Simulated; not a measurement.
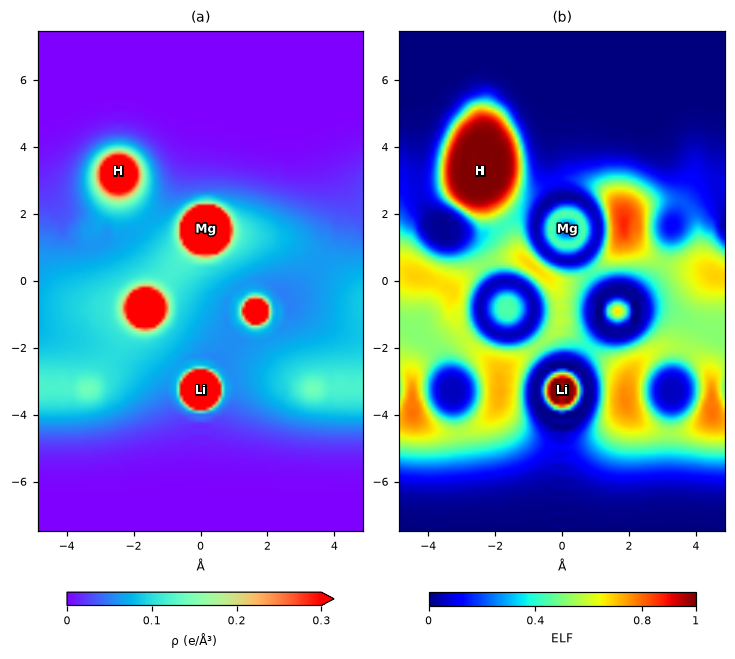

Figure. Li$_{3}$Mg$_{3}$H (slab). (a) valence electron density; (b) ELF on the (110) plane of the calculation cell, a cut from vacuum to vacuum.

Not relaxed (largest force 1.4 eV/Å).

Theory: DFT PBEsol, scalar-relativistic, plane waves, PAW.

In a PAW calculation such maps are meaningful between the atoms, not at the nuclei.

```
CELL_PARAMETERS angstrom
6.02534 0.00000 0.00000
-1.03688 5.62948 0.00000
0.00000 0.00000 22.81050
ATOMIC_POSITIONS crystal
Li 0.12864 0.74753 0.17536
Li 0.62864 0.74753 0.17536
Mg 0.37864 0.24753 0.17536
Mg 0.87864 0.24753 0.17536
Li 0.25345 0.49680 0.27877
Li 0.75345 0.49680 0.27877
Mg 0.00440 0.99614 0.28274
Mg 0.50440 0.99614 0.28274
Li 0.35352 0.24944 0.38625
Li 0.85352 0.24944 0.38625
Mg 0.14644 0.73060 0.38601
Mg 0.64644 0.73060 0.38601
H 0.85352 0.01796 0.46209
H 0.85352 0.48091 0.46209
```

> What does the map show?

Atoms in the plane: Li, Mg and H. Atoms just off the plane (Mg, 0.5 Å away and Li, 0.5 Å away) can leave unmarked features too. The density dies away to nearly zero in the vacuum. The features right at Li lie inside the PAW spheres, where the map follows smoothed inner orbitals and isn't to be read closely.

> Does the calculation give a band gap?

It is gapless in this calculation (a metal or semimetal).

Run time: the PBEsol single point behind this (14 atoms in its input) needed 54 s (wall time) on one thread of Arm Neoverse V2, with a peak memory of 0.88 GiB. Launch command: `dft run input.yaml --threads 1 --pin off --max-ram 3072MiB --backend cpu --events-out ev --progress --plain --runs-dir out`. The host was shared, so the time is rough. The program was a development build.
